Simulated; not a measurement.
# How the lattice of Zn takes up heat

Zinc (Zn), hexagonal, space group P6₃/mmc (No. 194), with a = 2.602 Å and c = 4.946 Å. The phonons behind the curve were computed with r²SCAN by linear response on a 4 × 4 × 2 mesh of wavevectors (a plane-wave cutoff of 500 eV and 24 × 24 × 10 k-points), at the computed lattice constants.

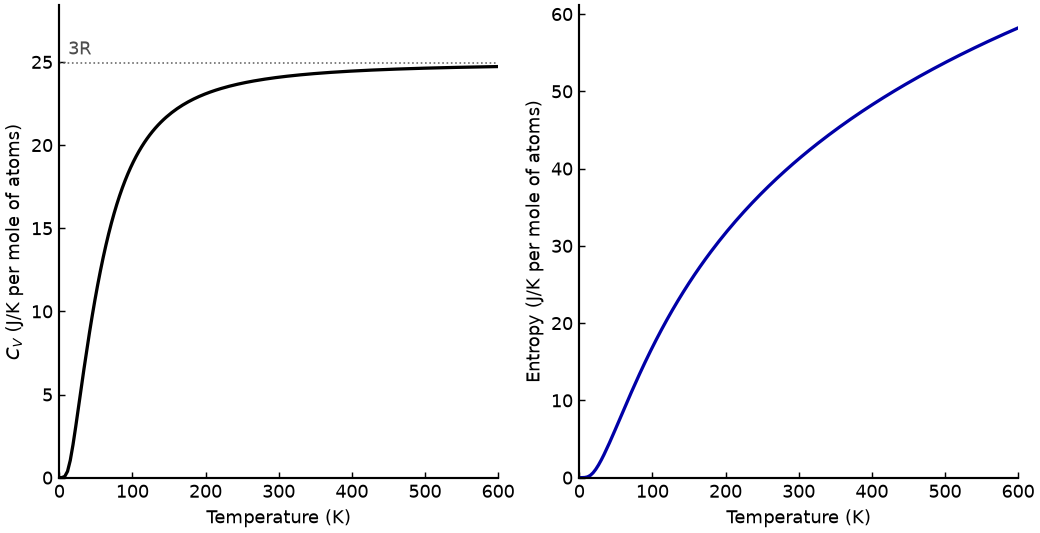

At 300 K the heat capacity is 24.1 J/K per mole of atoms, 97 % of the classical 3R = 24.9. It passes half of the classical value at 56 K. The highest phonon frequency is 229 cm⁻¹, which corresponds to 330 K: far below that temperature the stiffest modes are hardly excited. The vibrational entropy at 300 K is 41.2 J/K per mole of atoms. The calculation is harmonic and at constant volume, so a measured heat capacity at constant pressure lies somewhat higher at high temperature.

Run time: 64 min on 4 threads of Intel Xeon at 2.50GHz (Skylake/Cascade Lake), shared host (DFPT phonons, r2SCAN, Zn, 2 atoms, k-mesh 24×24×10, cutoff 500 eV, q-mesh 4×4×2).
